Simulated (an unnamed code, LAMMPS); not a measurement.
## Aqueous Mg2+ and triflate, 2.6 mol of salt per kg of water, from a frame at 280 K (163 atoms): geometry optimisation

Wanted: the relaxed structure of aqueous Mg2+ and triflate, 2.6 mol of salt per kg of water, from a frame at 280 K (163 atoms) and its electronic structure.

Program: the unnamed code. Level of theory: Kohn-Sham DFT, PBEsol, PAW (set soft_2), plane waves. Results are calculated unless marked as measured.

## (1) Set-up

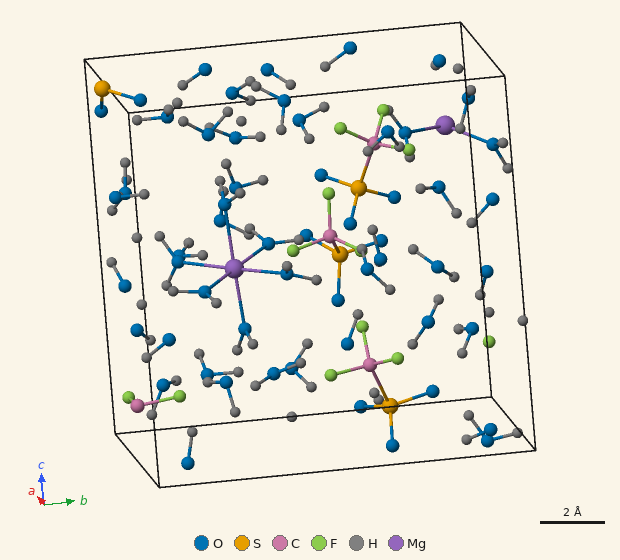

The starting structure, seen from a free direction (oxygen blue, sulfur orange, carbon pink, fluorine green, hydrogen grey, magnesium purple). Bonds to atoms that aren't drawn are left out. Some periodic images of atoms are drawn too.

The cell holds 163 atoms: 55 O, 4 S, 4 C, 12 F, 86 H and 2 Mg. Cell: a = 11.994 Å, b = 11.994 Å, c = 11.994 Å, α = 90.0°, β = 90.0°, γ = 90.0°. 43 H2O, 2 Mg2+, 4 triflate placed at random, at 1.37 g/cm³; overlaps pushed apart, then 10 ps at 420 K with divalent ions of Li, Roberts, Chakravorty and Merz (J. Chem. Theory Comput. 9, 2733 (2013)); MMFF94 bonds, angles, torsions, charges and radii (Halgren, J. Comput. Chem. 17, 490 (1996)) in harmonic and 12-6 forms; SPC/E water (Berendsen, Grigera and Straatsma, J. Phys. Chem. 91, 6269 (1987)). Snapshot after 20 ps at 280 K and fixed volume.

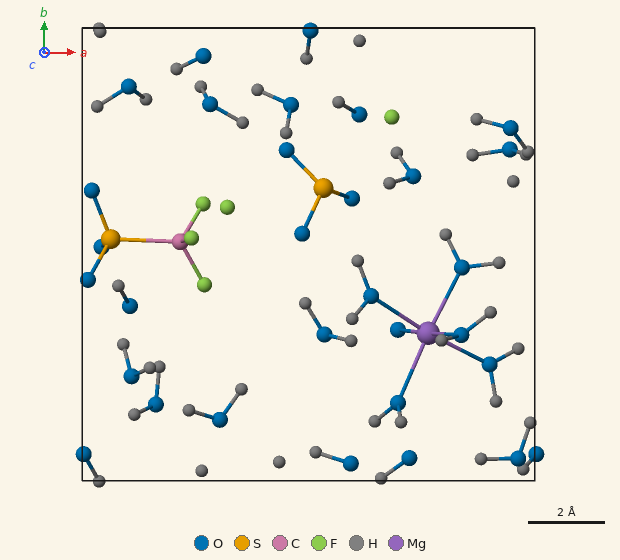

A slice 6 Å thick through the middle of the cell. Bonds to atoms that aren't drawn are left out.

What the set-up can't give: The network of contacts between molecules at the start is that of the classical potential that made the cell. The functional has no dispersion term, which matters for the binding between molecules or layers. Sampling is at Γ alone, for a cell whose shortest periodic width is 12 Å.

## (2) Single point at the start

The forces at the start show how far the geometry lies from a minimum of this functional.

Contents of input.yaml:

```yaml
crystal:
  lattice:
    - [11.99441, 0.0, 0.0]
    - [0.0, 11.99441, 0.0]
    - [0.0, 0.0, 11.99441]
  atoms:
    - { symbol: O, position: [0.01243, 0.44353, 0.62751] }
    - { symbol: S, position: [0.06298, 0.53351, 0.5606] }
    - { symbol: O, position: [0.02099, 0.64081, 0.59273] }
    - { symbol: O, position: [0.04253, 0.51628, 0.44283] }
    [... 153 atom lines left out ...]
    - { symbol: H, position: [0.89758, 0.49417, 0.15522] }
    - { symbol: O, position: [0.72259, 0.04958, 0.67714] }
    - { symbol: H, position: [0.71277, 0.05526, 0.75974] }
    - { symbol: H, position: [0.66013, 0.00487, 0.64474] }
    - { symbol: Mg, position: [0.76432, 0.32548, 0.44272] }
    - { symbol: Mg, position: [0.02326, 0.83463, 0.8813] }
kpoints:
  mp_grid: { grid: [1, 1, 1] }
hamiltonian:
  xc: pbesol
scf:
  occupations: { method: fixed }
output:
  forces: true
  stress: true
  populations: true
  dos:
    method: { smearing: { sigma: 0.15 } }
    de: 0.1
    projected: { site_lists: { C: [C], F: [F], H: [H], Mg: [Mg], O: [O] } }
  eigenvalues: true
```

Started as:

```sh
$ dft run input.yaml --threads 4 --pin off --max-ram 8192MiB --backend cpu --events-out ev --progress --plain --runs-dir out
```

Wall time 13 s (4 threads of AMD EPYC 9R45, shared host); peak memory 2.5 GiB.

Numbers from this run:

```yaml
free_energy: -50160.6056 eV
free_energy_per_atom: -307.7338 eV/atom
scf_cycles: 11
pressure: -0.9229 GPa
r_m_s_force_component: 0.6887 eV/Å
longest_force: 3.861 eV/Å
fermi_energy: -0.9697 eV
spacing_of_highest_filled_and_lowest_empty_level: 4.465 eV
spilling_of_the_projection: 0.01204
```

The r.m.s. force component of 0.69 eV/Å and the pressure of -0.92 GPa set the starting point.

Neighbours are counted within 1.21 Å (H-O), 1.88 Å (O-S), 2.52 Å (O-Mg), 1.62 Å (F-C), 2.21 Å (C-S).

Length of the force by element and coordination:

```csv
element,coordination,atoms,mean length of the force (eV/Å),spread,least,most
C,all,4,2.99,0.326,2.56,3.37
F,all,12,1.66,0.423,0.783,2.27
H,all,86,0.830,0.318,0.244,1.61
Mg,all,2,1.30,0.704,0.595,2.00
O,all,55,0.862,0.539,0.0556,2.96
O,1,11,1.50,0.318,1.08,2.21
O,2,33,0.684,0.482,0.0556,2.96
O,3,11,0.763,0.389,0.161,1.69
S,all,4,2.70,0.731,1.90,3.86
```

## (3) Cell and atoms relaxed

The cell is relaxed with the atoms, since the starting lattice needn't suit this functional.

input.yaml, the sections that differ from step 2:

```yaml
output:
  forces: true
relax:
  f_tol: 0.03
  max_steps: 200
  cell: {}
# crystal, kpoints, hamiltonian, scf: as in step 2
```

The job ended after 5.7 min (4 threads; peak memory 2.3 GiB).

Step by step (22 of 49):

```csv
step,energy less that of the first step (eV),largest force component (eV/Å),pressure (GPa),volume (Å³)
1,0.0000,3.0243,-0.92,1725.59
3,-6.3125,0.9623,-0.62,1762.95
6,-8.0296,0.4621,-0.05,1749.05
8,-8.4381,0.3479,-0.08,1743.77
10,-8.5185,0.7527,-0.04,1751.31
12,-8.6484,0.8059,-0.17,1751.19
15,-8.7553,0.2352,-0.03,1749.83
17,-8.8642,0.1207,-0.03,1746.83
19,-8.8921,0.3732,-0.01,1749.11
22,-8.9494,0.4966,-0.15,1750.72
24,-8.9829,0.2958,-0.15,1752.16
26,-9.0348,0.1183,0.00,1748.21
28,-9.0287,0.0810,-0.01,1752.07
31,-9.0462,0.0944,-0.02,1750.99
33,-9.0603,0.0580,0.01,1749.17
35,-9.0605,0.1113,-0.02,1750.37
38,-9.0673,0.0226,-0.01,1749.41
40,-9.2256,0.0256,0.12,1749.16
42,-9.1837,0.0382,0.00,1763.99
44,-9.1821,0.0216,-0.01,1764.88
47,-9.2464,0.0326,0.00,1768.46
49,-9.2599,0.0159,0.00,1768.32
```

Relaxation step 32 was tried and not accepted.

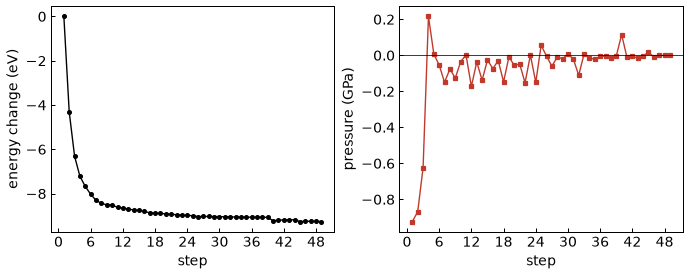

Energy and pressure along the relaxation.

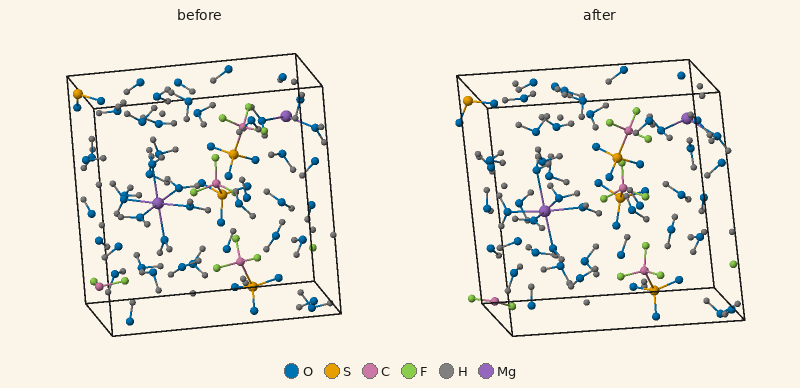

The structure before and after the relaxation, drawn at the same scale. Bonds to atoms that aren't drawn are left out.

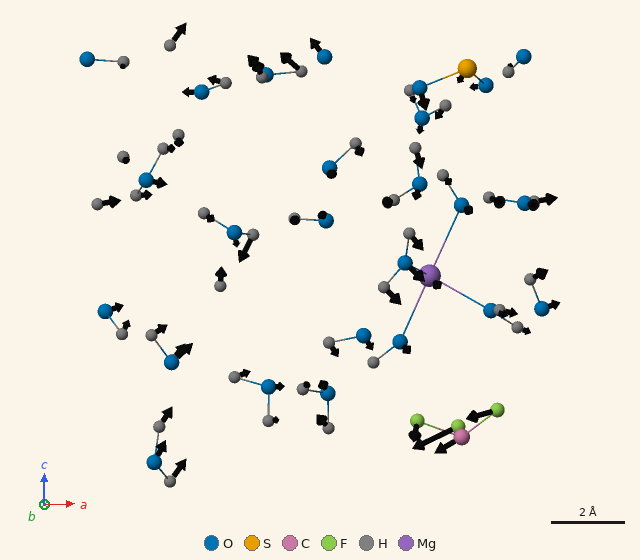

Displacements in the relaxation, scaled, measured against the changing cell; the longest in the cell stands for 2.44 Å. Drawn is a slice 4 Å thick, seen along the normal of the ac plane. Bonds to atoms that aren't drawn are left out.

```
     cell as run  before   after  change
           a (Å)  11.994  12.104  +0.9 %
           b (Å)  11.994  12.140  +1.2 %
           c (Å)  11.994  12.058  +0.5 %
           α (°)   90.00   93.12  +3.5 %
           β (°)   90.00   89.92  -0.1 %
           γ (°)   90.00   91.73  +1.9 %
volume (Å³/atom)   10.59   10.85  +2.5 %
```

The atoms that moved most (Å, as changes of fractional coordinates times the final cell):

```csv
atom,dx,dy,dz,length
F14,-2.115,-0.816,-0.916,2.445
F16,-1.261,0.938,-0.451,1.635
H56,-0.840,1.111,0.714,1.565
H64,0.747,1.216,-0.402,1.483
H133,-0.002,1.180,0.890,1.478
H118,-0.633,-0.546,-1.131,1.407
F15,-0.223,-1.064,-0.761,1.327
H140,-0.161,1.223,-0.183,1.247
```

The relaxation changed the energy by -56.8 meV/atom, and atoms moved by 0.70 Å r.m.s., 2.4 Å at most.

## (4) Local order after relaxation

Bonds before and after, by the cutoffs listed below:

| pair | bonds before | bonds after | mean before (Å) | mean after (Å) | spread before (Å) | spread after (Å) |
| --- | --- | --- | --- | --- | --- | --- |
| H-O | 86 | 86 | 1.000 | 0.996 | 0.000 | 0.013 |
| O-S | 12 | 12 | 1.458 | 1.464 | 0.021 | 0.003 |
| O-Mg | 12 | 12 | 2.029 | 2.086 | 0.066 | 0.062 |
| F-C | 12 | 12 | 1.369 | 1.335 | 0.016 | 0.008 |
| C-S | 4 | 4 | 1.863 | 1.855 | 0.033 | 0.002 |

Density 1.33 g/cm³, 10.85 Å³ an atom.

Pair distribution functions g(r), in bins of 0.2 Å:

| r (Å) | total | H-H | H-O | H-F | H-C | H-S | H-Mg |
| --- | --- | --- | --- | --- | --- | --- | --- |
| 0.90 | 3.06 | 0.00 | 8.60 | 0.00 | 0.00 | 0.00 | 0.00 |
| 1.10 | 1.56 | 0.00 | 4.39 | 0.00 | 0.00 | 0.00 | 0.00 |
| 1.30 | 0.36 | 0.00 | 0.00 | 0.00 | 0.00 | 0.00 | 0.00 |
| 1.50 | 1.13 | 2.30 | 0.54 | 0.00 | 0.00 | 0.00 | 0.00 |
| 1.70 | 1.10 | 0.94 | 2.35 | 0.00 | 0.00 | 0.00 | 0.00 |
| 1.90 | 0.48 | 0.10 | 1.06 | 0.18 | 0.00 | 0.00 | 0.00 |
| 2.10 | 0.89 | 2.00 | 0.10 | 0.32 | 0.00 | 0.00 | 0.00 |
| 2.30 | 0.52 | 1.83 | 0.00 | 0.00 | 0.00 | 0.00 | 0.00 |
| 2.50 | 0.48 | 1.08 | 0.02 | 0.00 | 0.00 | 0.00 | 0.61 |
| 2.70 | 0.99 | 0.63 | 0.24 | 0.19 | 0.00 | 0.87 | 8.97 |
| 2.90 | 1.15 | 0.73 | 1.10 | 1.04 | 0.26 | 2.63 | 2.49 |
| 3.10 | 1.22 | 0.81 | 2.15 | 0.43 | 0.44 | 0.87 | 0.00 |
| 3.30 | 1.04 | 0.87 | 1.67 | 1.12 | 0.38 | 0.94 | 0.00 |
| 3.50 | 1.05 | 1.20 | 1.31 | 1.00 | 1.00 | 0.17 | 0.33 |
| 3.70 | 0.98 | 1.31 | 0.90 | 0.45 | 1.03 | 0.16 | 0.31 |
| 3.90 | 1.03 | 1.17 | 1.00 | 1.26 | 0.82 | 0.81 | 0.00 |
| 4.10 | 1.04 | 1.19 | 0.89 | 1.10 | 1.70 | 0.70 | 0.47 |
| 4.30 | 1.01 | 1.08 | 0.87 | 0.99 | 1.32 | 1.65 | 1.11 |
| 4.50 | 0.90 | 0.87 | 0.87 | 0.97 | 0.81 | 1.42 | 0.83 |
| 4.70 | 1.02 | 1.01 | 0.92 | 1.08 | 1.58 | 1.37 | 0.92 |
| 4.90 | 1.01 | 0.85 | 1.06 | 1.29 | 1.28 | 1.27 | 1.88 |
| 5.10 | 0.97 | 0.96 | 0.87 | 1.00 | 1.02 | 1.10 | 1.58 |
| 5.30 | 0.97 | 0.84 | 1.06 | 0.95 | 1.67 | 0.87 | 0.88 |
| 5.50 | 1.03 | 1.01 | 1.07 | 1.12 | 0.89 | 1.07 | 0.54 |
| 5.70 | 1.06 | 0.97 | 1.06 | 1.32 | 1.08 | 1.31 | 1.14 |
| 5.90 | 0.97 | 1.02 | 0.91 | 1.21 | 1.00 | 1.17 | 0.59 |

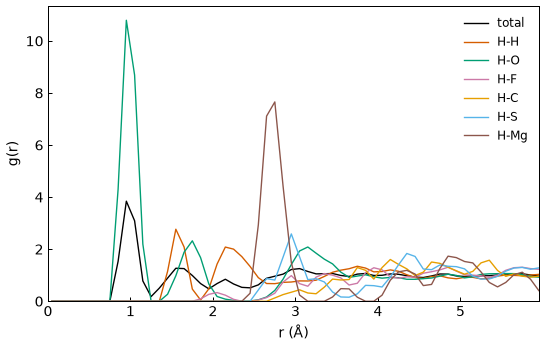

Pair distribution functions, lightly smoothed.

Bonds by pair of elements; cutoffs follow the first minimum of g(r), held within bounds set by covalent radii, and pairs that aren't listed don't count as bonded:

```csv
pair A-B,cutoff (Å),bonds,mean length (Å),spread (Å),shortest (Å),B about A,A about B
H-O,1.21,86,0.996,0.013,0.972,1,1.56
O-S,1.88,12,1.46,0.003,1.46,0.218,3
O-Mg,2.68,12,2.09,0.062,2.01,0.218,6
F-C,1.62,12,1.33,0.008,1.32,1,3
C-S,2.21,4,1.85,0.002,1.85,1,1
```

How many atoms have how many bonded neighbours:

| element | mean | 1 | 2 | 3 | 4 | 6 |
| --- | --- | --- | --- | --- | --- | --- |
| C | 4 | 0 | 0 | 0 | 4 | 0 |
| F | 1 | 12 | 0 | 0 | 0 | 0 |
| H | 1 | 86 | 0 | 0 | 0 | 0 |
| Mg | 6 | 0 | 0 | 0 | 0 | 2 |
| O | 2 | 11 | 33 | 11 | 0 | 0 |
| S | 4 | 0 | 0 | 0 | 4 | 0 |

Bond angles (no mean is given where the spread exceeds 20°):

| angle | count | mean (°) | spread (°) |
| --- | --- | --- | --- |
| H-O-H | 43 | 106 | 2 |
| O-Mg-O | 30 | - | - |
| H-O-Mg | 22 | 121 | 7.3 |
| F-C-S | 12 | 110 | 0.8 |
| F-C-F | 12 | 109 | 0.7 |

Hydrogen bonds between water molecules (O–O under 3.5 Å, H–O···O angle under 30°):

| hydrogen bonds to other water | molecules |
| --- | --- |
| 0 | 1 |
| 1 | 3 |
| 2 | 12 |
| 3 | 14 |
| 4 | 12 |
| 5 | 1 |

First shells of the ions:

```csv
ion,count,shell,mean number
Mg,2,water O within 2.8 A,5.5
```

Bond length by coordination (bonds to H left out):

```csv
element,coordination,atoms,mean bond length (Å)
O,1,11,1.46
O,2,1,1.75
O,3,11,2.09
```

By these cutoffs all C atoms have 4, all F atoms have 1, all H atoms have 1 and all Mg atoms have 6 bonded neighbours. The H-O-H angle averages 106° with a spread of 2°. The 43 water molecules hold 2.84 hydrogen bonds each to other water on average, with a mean O–O distance of 2.70 Å. Ion shells in this frame: Mg 5.5 (water O within 2.8 Å).

[end of part 1 of 2]

[Logs are printed without paths, hosts, clocks, repeated set-up lines and the standing remarks that a program may print on its own settings, such as how far it seeks lower states.]

[Hosts, paths, dates, database ids (printed as entryN), source tags and the programs' standing remarks are cut or masked in the printed files.]

[The MMFF94 radii named for the starting cell were scaled by 0.96; in molecules described by MMFF94, hydrogen bound to N, O or S took a small fixed 12-6 site in their place.]
